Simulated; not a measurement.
**What a change does: single-point calculation on C**

System: C (slab, 22 atoms in the cell).
Method of run 1: DFT r2SCAN, scalar-relativistic, plane waves, PAW, no spin polarisation.

The structure derives from an entry of the Crystallography Open Database. Text and figures count atoms from 1; the logs count them from 0 in places.

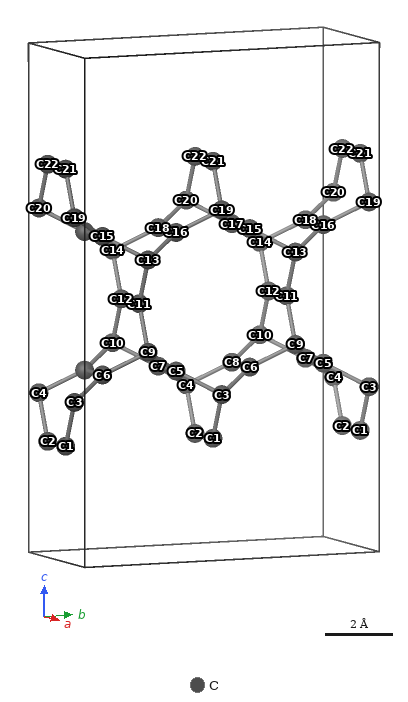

The structure as given in the input (ball-and-stick view of the 1 × 2 repeat of the cell, with the vacuum cut short, seen slightly off an axis; atoms are numbered from 1 in the order of the input). An atom can appear more than once, as a periodic image. Near neighbours in the periodic cell (some may lie outside the picture): C has 2 C at 1.32 to 1.54 Å; C has 4 C at 1.53 to 1.54 Å; C has 3 C at 1.32 to 1.54 Å.

**The input, run 1**
```yaml
crystal:
  lattice:
    - [4.1546454159, 0.0, 0.0]
    - [0.0, 4.8242129414, 0.0]
    - [0.0, 0.0, 23.355781921]
  atoms:
    - { symbol: C, position: [0.6592708388, 0.0, 0.3211196279] }
    - { symbol: C, position: [0.3407291612, 0.0, 0.3211196279] }
    - { symbol: C, position: [0.8160606595, 0.0, 0.3807464186] }
    - { symbol: C, position: [0.1839393405, 0.0, 0.3807464186] }
    - { symbol: C, position: [0.6592708388, 0.75, 0.410559814] }
    - { symbol: C, position: [0.6592708388, 0.25, 0.410559814] }
    - { symbol: C, position: [0.3407291612, 0.75, 0.410559814] }
    - { symbol: C, position: [0.3407291612, 0.25, 0.410559814] }
    - { symbol: C, position: [0.8160606595, 0.5, 0.4403732093] }
    - { symbol: C, position: [0.1839393405, 0.5, 0.4403732093] }
    - { symbol: C, position: [0.6592708388, 0.5, 0.5] }
    - { symbol: C, position: [0.3407291612, 0.5, 0.5] }
    - { symbol: C, position: [0.8160606595, 0.5, 0.5596267907] }
    - { symbol: C, position: [0.1839393405, 0.5, 0.5596267907] }
    - { symbol: C, position: [0.6592708388, 0.25, 0.589440186] }
    - { symbol: C, position: [0.6592708388, 0.75, 0.589440186] }
    - { symbol: C, position: [0.3407291612, 0.25, 0.589440186] }
    - { symbol: C, position: [0.3407291612, 0.75, 0.589440186] }
    - { symbol: C, position: [0.8160606595, 0.0, 0.6192535814] }
    - { symbol: C, position: [0.1839393405, 0.0, 0.6192535814] }
    - { symbol: C, position: [0.6592708388, 0.0, 0.6788803721] }
    - { symbol: C, position: [0.3407291612, 0.0, 0.6788803721] }
basis:
  ecutwfc: 500
kpoints:
  mp_grid: { grid: [8, 7, 1] }
hamiltonian:
  xc: r2scan
scf:
  occupations: { method: gaussian, width: 0.1 }
output:
  forces: true
  stress: true
  eigenvalues: true
efield:
  axis: 3
  dipole_correction: true
  ramp_width: 0.04
```

Command:
```bash
dft run input.yaml --threads 2 --pin off --max-ram 5120MiB --backend cpu --events-out ev --progress --plain --runs-dir out
```

Hardware: 2 threads of Intel Xeon (Sapphire Rapids), 192 GiB of memory available, shared host.

**Output, shortened to warnings, some set-up lines, iterations and results (run 1)**
```
Basis set: ecut = 500 eV, 11943 PW (Γ), exchange–correlation on 128×144×720 points (64 copies of the dense FFT grid, shifted against one another)
Symmetry: 4 space group operations
k-points: 20 of 56
Initial density: superposition of atomic densities (neutral atoms: chi_scale 0, normalization atom), corrected by the library's trained network
[...]
SCF iter   1: F=—  HF=-5513.996286 eV  |F-HF|=—  |Δ(HF+E_count)|=         —  Δρ=8.52e-3  dr2=5.21e-1  dr2_τ=3.94e0  ethr=1.77e-3  p=0.000 e·Å  D=8.22e-14 V/Å  ΔV_dip=-0.00 eV …
SCF iter   2: F=—  HF=-5514.417719 eV  |F-HF|=—  |Δ(HF+E_count)|=   4.21e-1  Δρ=6.00e-3  dr2=2.58e-1  dr2_τ=2.05e-2  ethr=5.92e-4  p=-0.000 e·Å  D=-6.20e-5 V/Å  ΔV_dip=0.00 …
SCF iter   3: F=—  HF=-5514.353893 eV  |F-HF|=—  |Δ(HF+E_count)|=   6.38e-2  Δρ=2.08e-3  dr2=3.25e-2  dr2_τ=2.72e-3  ethr=2.94e-4  p=-0.000 e·Å  D=-2.46e-5 V/Å  ΔV_dip=0.00 …
SCF iter   4: F=—  HF=-5514.348861 eV  |F-HF|=—  |Δ(HF+E_count)|=   5.03e-3  Δρ=4.91e-4  dr2=2.66e-3  dr2_τ=6.75e-5  ethr=3.69e-5  p=-0.000 e·Å  D=-8.01e-6 V/Å  ΔV_dip=0.00 …
SCF iter   5: F=—  HF=-5514.348546 eV  |F-HF|=—  |Δ(HF+E_count)|=   3.16e-4  Δρ=1.30e-4  dr2=1.57e-4  dr2_τ=5.81e-6  ethr=3.03e-6  p=-0.000 e·Å  D=-4.16e-6 V/Å  ΔV_dip=0.00 …
SCF iter   6: F=—  HF=-5514.348612 eV  |F-HF|=—  |Δ(HF+E_count)|=   6.66e-5  Δρ=3.36e-5  dr2=1.20e-5  dr2_τ=3.70e-7  ethr=1.78e-7  p=-0.000 e·Å  D=-1.83e-6 V/Å  ΔV_dip=0.00 …
SCF iter   7: F=—  HF=-5514.348725 eV  |F-HF|=—  |Δ(HF+E_count)|=   1.13e-4  Δρ=1.24e-5  dr2=8.67e-7  dr2_τ=8.43e-8  ethr=1.36e-8  p=-0.000 e·Å  D=-2.60e-7 V/Å  ΔV_dip=0.00 …
SCF iter   8: F=-5514.348725 eV  HF=-5514.348725 eV  |F-HF|=1.04e-7  |Δ(HF+E_count)|=   4.19e-7  Δρ=3.69e-6  dr2=4.68e-8  dr2_τ=3.40e-9  ethr=1.14e-10  p=-0.000 e·Å  …
SCF 1 converged in 8 iterations: F = -5514.348725 eV  dr2 = 4.68e-8
SCF converged after 8 iterations
Free energy (F): -5514.348725 eV
Harris-Foulkes:  -5514.348725 eV  (|F-HF|=1.04e-7)
Internal energy: -5514.328605 eV  (E = F + TS)
E sigma→0 (E₀):  -5514.338665 eV
Entropy (-TS):   -0.020120 eV (-0.915 meV/atom)
Fermi energy:    -1.328878 eV
Dipole field:    D = -0.000001 V/Å  (p = -0.000003 e·Å, saw-weighted, corrected)
Work function:   Φ+ = 6.9768 eV   Φ− = 6.9767 eV
Levels:          The Fermi level and band energies are counted from a zero that moves with the ramp; work functions are not
--- Per-component energies (eV) ---
  E_band       = -896.361458
  E_kinetic    = 1972.242418
  E_local      = -55292.312237  (includes V_loc(G=0)·N_el)
  E_nonlocal   = 585.974134
  E_hartree    = 26662.024787
  E_xc         = -1027.864890
  E_vxc        = -1423.312698  (∫ρ·V_xc dr)
  E_paw        = -2214.522097  (= ΣΔE_a)
  E_vpaw       = -142.543592  (= ΣTr[D̂ρ^β])
  E_aug_tail   = 0.000093  (compensation charges beyond the density's cutoff)
  E_vtau       = 79.518085  (kinetic-family band-sum trace: ∫τ·v_τ [+ j·A + Jᵃ·Aᵃ] dr)
  E_efield     = 0.000000  (sawtooth field / dipole correction)
  E_vefield    = 0.000000  (∫n·V_field dr)
  E_ewald      = 23800.674210
  E_core_change = -0.545022  (= ΣΔE_core)
  E_smearing   = -0.020120  (= −TS)
  E_closure    = -0.000000  (closes the sum)
  Σ components = -5514.348725   (vs F -5514.348725, Δ=0.00e0)
--- Forces (eV/Å), atoms counted from 1 ---
  atom   1  C     -4.35553415     0.00000000     0.44260397
  atom   2  C      4.35553415     0.00000000     0.44260397
  atom   3  C      0.47034332     0.00000000    -0.27527385
  atom   4  C     -0.47034332     0.00000000    -0.27527385
  atom   5  C      0.72419766    -0.10787243     0.02183877
  atom   6  C      0.72419766     0.10787243     0.02183877
  atom   7  C     -0.72419766    -0.10787243     0.02183877
  atom   8  C     -0.72419766     0.10787243     0.02183877
  atom   9  C     -0.00367084     0.00000000    -0.02043944
  atom  10  C      0.00367084     0.00000000    -0.02043944
  atom  11  C      0.73594856     0.00000000     0.00000731
  atom  12  C     -0.73594856     0.00000000     0.00000731
  atom  13  C     -0.00367018     0.00000000     0.02043883
  atom  14  C      0.00367018     0.00000000     0.02043883
  atom  15  C      0.72419965     0.10787985    -0.02184393
  atom  16  C      0.72419965    -0.10787985    -0.02184393
  atom  17  C     -0.72419965     0.10787985    -0.02184393
  atom  18  C     -0.72419965    -0.10787985    -0.02184393
  atom  19  C      0.47034394     0.00000000     0.27527466
  atom  20  C     -0.47034394     0.00000000     0.27527466
  atom  21  C     -4.35553356     0.00000000    -0.44260290
  atom  22  C      4.35553356     0.00000000    -0.44260290
[...]
```

The input of run 2 differs as follows (lines with − go, lines with + come):
```diff
-  mp_grid: { grid: [8, 7, 1] }
+  mp_grid: { grid: [4, 3, 1] }
```

Predict how the results change.

The free energy of run 2 is 3.8 meV per atom lower, which measures how much it depends on this numerical setting. The work function goes from 6.98 to 7.13 eV. The SCF takes 9 iterations against 8. The irreducible k-points go from 20 to 6. On the same kind of shared host run 2 took about 0.46 times as long.

**Output, shortened to warnings, some set-up lines, iterations and results (run 2)**
```
Basis set: ecut = 500 eV, 11943 PW (Γ), exchange–correlation on 128×144×720 points (64 copies of the dense FFT grid, shifted against one another)
Symmetry: 4 space group operations
k-points: 6 of 12
Initial density: superposition of atomic densities (neutral atoms: chi_scale 0, normalization atom), corrected by the library's trained network
[...]
SCF iter   1: F=—  HF=-5514.083516 eV  |F-HF|=—  |Δ(HF+E_count)|=         —  Δρ=8.45e-3  dr2=5.78e-1  dr2_τ=3.92e0  ethr=1.77e-3  p=0.000 e·Å  D=8.22e-14 V/Å  ΔV_dip=-0.00 eV …
SCF iter   2: F=—  HF=-5514.479659 eV  |F-HF|=—  |Δ(HF+E_count)|=   3.96e-1  Δρ=5.74e-3  dr2=2.14e-1  dr2_τ=1.87e-2  ethr=6.57e-4  p=-0.000 e·Å  D=-2.03e-5 V/Å  ΔV_dip=0.00 …
SCF iter   3: F=—  HF=-5514.434721 eV  |F-HF|=—  |Δ(HF+E_count)|=   4.49e-2  Δρ=2.10e-3  dr2=2.90e-2  dr2_τ=2.61e-3  ethr=2.43e-4  p=-0.000 e·Å  D=-4.65e-6 V/Å  ΔV_dip=0.00 …
SCF iter   4: F=—  HF=-5514.430491 eV  |F-HF|=—  |Δ(HF+E_count)|=   4.23e-3  Δρ=5.58e-4  dr2=1.69e-3  dr2_τ=5.46e-5  ethr=3.29e-5  p=-0.000 e·Å  D=-1.52e-6 V/Å  ΔV_dip=0.00 …
SCF iter   5: F=—  HF=-5514.431014 eV  |F-HF|=—  |Δ(HF+E_count)|=   5.23e-4  Δρ=1.86e-4  dr2=9.78e-5  dr2_τ=9.51e-6  ethr=1.92e-6  p=-0.000 e·Å  D=-4.46e-7 V/Å  ΔV_dip=0.00 …
SCF iter   6: F=—  HF=-5514.431246 eV  |F-HF|=—  |Δ(HF+E_count)|=   2.33e-4  Δρ=5.36e-5  dr2=7.99e-6  dr2_τ=6.27e-7  ethr=1.11e-7  p=0.000 e·Å  D=1.12e-7 V/Å  ΔV_dip=-0.00 eV …
SCF iter   7: F=—  HF=-5514.431263 eV  |F-HF|=—  |Δ(HF+E_count)|=   1.66e-5  Δρ=1.51e-5  dr2=1.59e-6  dr2_τ=5.42e-8  ethr=9.08e-9  p=0.000 e·Å  D=5.93e-8 V/Å  ΔV_dip=-0.00 eV …
SCF iter   8: F=—  HF=-5514.431264 eV  |F-HF|=—  |Δ(HF+E_count)|=   4.80e-7  Δρ=5.75e-6  dr2=1.51e-7  dr2_τ=7.66e-9  ethr=1.81e-9  p=-0.000 e·Å  D=-8.24e-9 V/Å  ΔV_dip=0.00 …
SCF iter   9: F=-5514.431264 eV  HF=-5514.431264 eV  |F-HF|=2.97e-9  |Δ(HF+E_count)|=   1.49e-7  Δρ=1.26e-6  dr2=1.28e-8  dr2_τ=5.51e-10  ethr=1.14e-10  p=0.000 e·Å  …
SCF 1 converged in 9 iterations: F = -5514.431264 eV  dr2 = 1.28e-8
SCF converged after 9 iterations
Free energy (F): -5514.431264 eV
Harris-Foulkes:  -5514.431264 eV  (|F-HF|=2.97e-9)
Internal energy: -5514.407208 eV  (E = F + TS)
E sigma→0 (E₀):  -5514.419236 eV
Entropy (-TS):   -0.024056 eV (-1.093 meV/atom)
Fermi energy:    -1.463536 eV
Dipole field:    D = 0.000000 V/Å  (p = 0.000001 e·Å, saw-weighted, corrected)
Work function:   Φ+ = 7.1298 eV   Φ− = 7.1298 eV
Levels:          The Fermi level and band energies are counted from a zero that moves with the ramp; work functions are not
--- Per-component energies (eV) ---
  E_band       = -899.001005
  E_kinetic    = 1971.996376
  E_local      = -55289.605229  (includes V_loc(G=0)·N_el)
  E_nonlocal   = 585.923223
  E_hartree    = 26659.480921
  E_xc         = -1027.817993
  E_vxc        = -1423.242167  (∫ρ·V_xc dr)
  E_paw        = -2214.513786  (= ΣΔE_a)
  E_vpaw       = -142.536054  (= ΣTr[D̂ρ^β])
  E_aug_tail   = 0.000093  (compensation charges beyond the density's cutoff)
  E_vtau       = 79.513390  (kinetic-family band-sum trace: ∫τ·v_τ [+ j·A + Jᵃ·Aᵃ] dr)
  E_efield     = 0.000000  (sawtooth field / dipole correction)
  E_vefield    = 0.000000  (∫n·V_field dr)
  E_ewald      = 23800.674210
  E_core_change = -0.545022  (= ΣΔE_core)
  E_smearing   = -0.024056  (= −TS)
  E_closure    = -0.000000  (closes the sum)
  Σ components = -5514.431264   (vs F -5514.431264, Δ=0.00e0)
--- Forces (eV/Å), atoms counted from 1 ---
  atom   1  C     -4.33885037     0.00000000     0.43757676
  atom   2  C      4.33885037     0.00000000     0.43757676
  atom   3  C      0.46327491     0.00000000    -0.29559687
  atom   4  C     -0.46327491     0.00000000    -0.29559687
  atom   5  C      0.79400032    -0.10030610    -0.00969029
  atom   6  C      0.79400032     0.10030610    -0.00969029
  atom   7  C     -0.79400032    -0.10030610    -0.00969029
  atom   8  C     -0.79400032     0.10030610    -0.00969029
  atom   9  C      0.00229943     0.00000000     0.02185501
  atom  10  C     -0.00229943     0.00000000     0.02185501
  atom  11  C      0.61921211     0.00000000    -0.00000238
  atom  12  C     -0.61921211     0.00000000    -0.00000238
  atom  13  C      0.00229893     0.00000000    -0.02185427
  atom  14  C     -0.00229893     0.00000000    -0.02185427
  atom  15  C      0.79399873     0.10030395     0.00969164
  atom  16  C      0.79399873    -0.10030395     0.00969164
  atom  17  C     -0.79399873     0.10030395     0.00969164
  atom  18  C     -0.79399873    -0.10030395     0.00969164
  atom  19  C      0.46327446     0.00000000     0.29559611
  atom  20  C     -0.46327446     0.00000000     0.29559611
  atom  21  C     -4.33884845     0.00000000    -0.43757710
  atom  22  C      4.33884845     0.00000000    -0.43757710
[...]
```

**The two runs side by side**

| quantity | run 1 | run 2 |
| --- | --- | --- |
| outcome | converged | converged |
| free energy per atom (eV) | −250.6522 | −250.6560 |
| energy per atom, smearing taken to zero (eV) | −250.6518 | −250.6554 |
| gap on the mesh (eV) | 0.00 | 0.00 |
| work function (eV) | 6.98 | 7.13 |
| largest force (eV/Å) | 4.378 | 4.361 |
| SCF iterations | 8 | 9 |
| irreducible k-points | 20 | 6 |
| plane waves at Γ | 11943 | 11943 |
| wall time (shared host) | 48 s | 22 s |
